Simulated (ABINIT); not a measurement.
Two runs on SiO2 (P3_221).

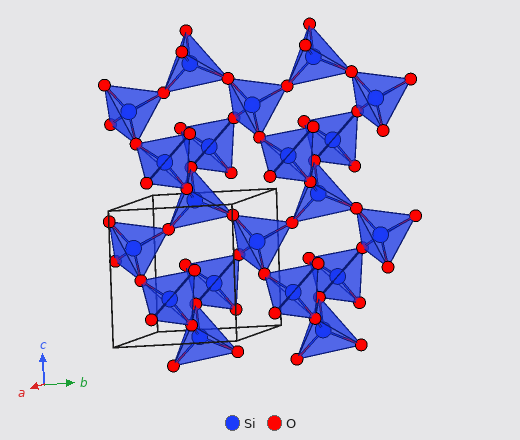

The structure (silicon blue, oxygen red). 1×2×2 cells are drawn. Some periodic images of atoms are drawn too.

The structure is trigonal, space group P3_221 (No. 154). The conventional cell has a = 4.916 Å, b = 4.916 Å, c = 5.408 Å, α = 90.00°, β = 90.00°, γ = 120.00°. Nearest to Si lie 4 O at 1.61 Å. Nearest to O lie 2 Si at 1.61 Å. Farther neighbours and most contacts between anions are not listed.

```xyz
9
Lattice="4.9164 0.0000 0.0000 -2.4582 4.2577 0.0000 0.0000 0.0000 5.4084" Properties=species:S:1:pos:R:3 pbc="T T T"
Si    2.3094    0.0000    3.6056
Si   -1.1547    2.0000    1.8028
Si    1.3035    2.2577    0.0000
O     1.3754    1.1393    4.2487
O     3.2420    0.6215    2.4459
O     2.7571    2.4970    0.6431
O     0.2990    1.7607    1.1597
O    -1.0828    3.1184    2.9625
O     0.7839    3.6362    4.7653
```

The cell and positions come from the Crystallography Open Database and are kept as given unless a step says otherwise.

The first (ABINIT, G0W0 on PBE, norm-conserving files, 3×3×2 mesh, 216 bands, screening to 155.1 eV, Godby-Needs plasmon pole) moved the gap on the mesh from 6.03 eV to 8.61 eV.

Q: What gap does the second give (ABINIT, evGW0 on PBE, norm-conserving files, 3×3×2 mesh, 216 bands, screening to 155.1 eV, Godby-Needs plasmon pole, carried to self-consistency)?

8.99 eV, that is +0.38 eV from the first. Updating the levels in G widens the gap a little.

The 3×3×2 mesh is coarse for this cell, which bears on the long-range parts of exchange and screening.

Measured cost of this study's runs, whether or not they are used above (ABINIT, PBE, SiO2, 9 atoms, cutoff 36 Ha), all on 4 MPI ranks of Arm Neoverse V1, shared host:

| run | k-mesh | bands | screening cutoff | frequencies | runs | wall time |
| --- | --- | --- | --- | --- | --- | --- |
| SCF | 6×6×4 | – | – | – | 1 | 76 s |
| states at fixed density | 3×3×2 | 236 | – | – | 1 | 3.1 min |
| screening | 3×3×2 | 216 | 5.7 Ha | plasmon pole | 1 | 2.7 min |
| G0W0 self-energy | 3×3×2 | 216 | 5.7 Ha | plasmon pole | 1 | 69 s |
| evGW0 self-energy, one cycle | 3×3×2 | 216 | 5.7 Ha | plasmon pole | 3 | 15 min each |

Each time is that of one step. Some steps read the files of earlier runs, which need not all be listed here.

[Paths, hosts, dates, memory and timing lines, banners, echoed tables and standing remarks are left out of the program output.]

[Logs are printed without paths, hosts, clocks, repeated set-up lines and the standing remarks that a program may print on its own settings, such as how far it seeks lower states.]

[Runs of the session that timed out or met a known fault of the program may be left out.]

[Hosts, paths, dates, database ids (printed as entryN), source tags and the programs' standing remarks are cut or masked in the printed files.]

[G0W0 gaps are taken among the corrected bands and points alone; a level outside them can change the order at an edge.]

[Where the unnamed code stands beside ABINIT at settings called matched, ABINIT's density can come from a denser mesh and the files from another edition; pairs whose starting gaps differed by over 0.03 eV were left out, so agreement reads better than it is.]
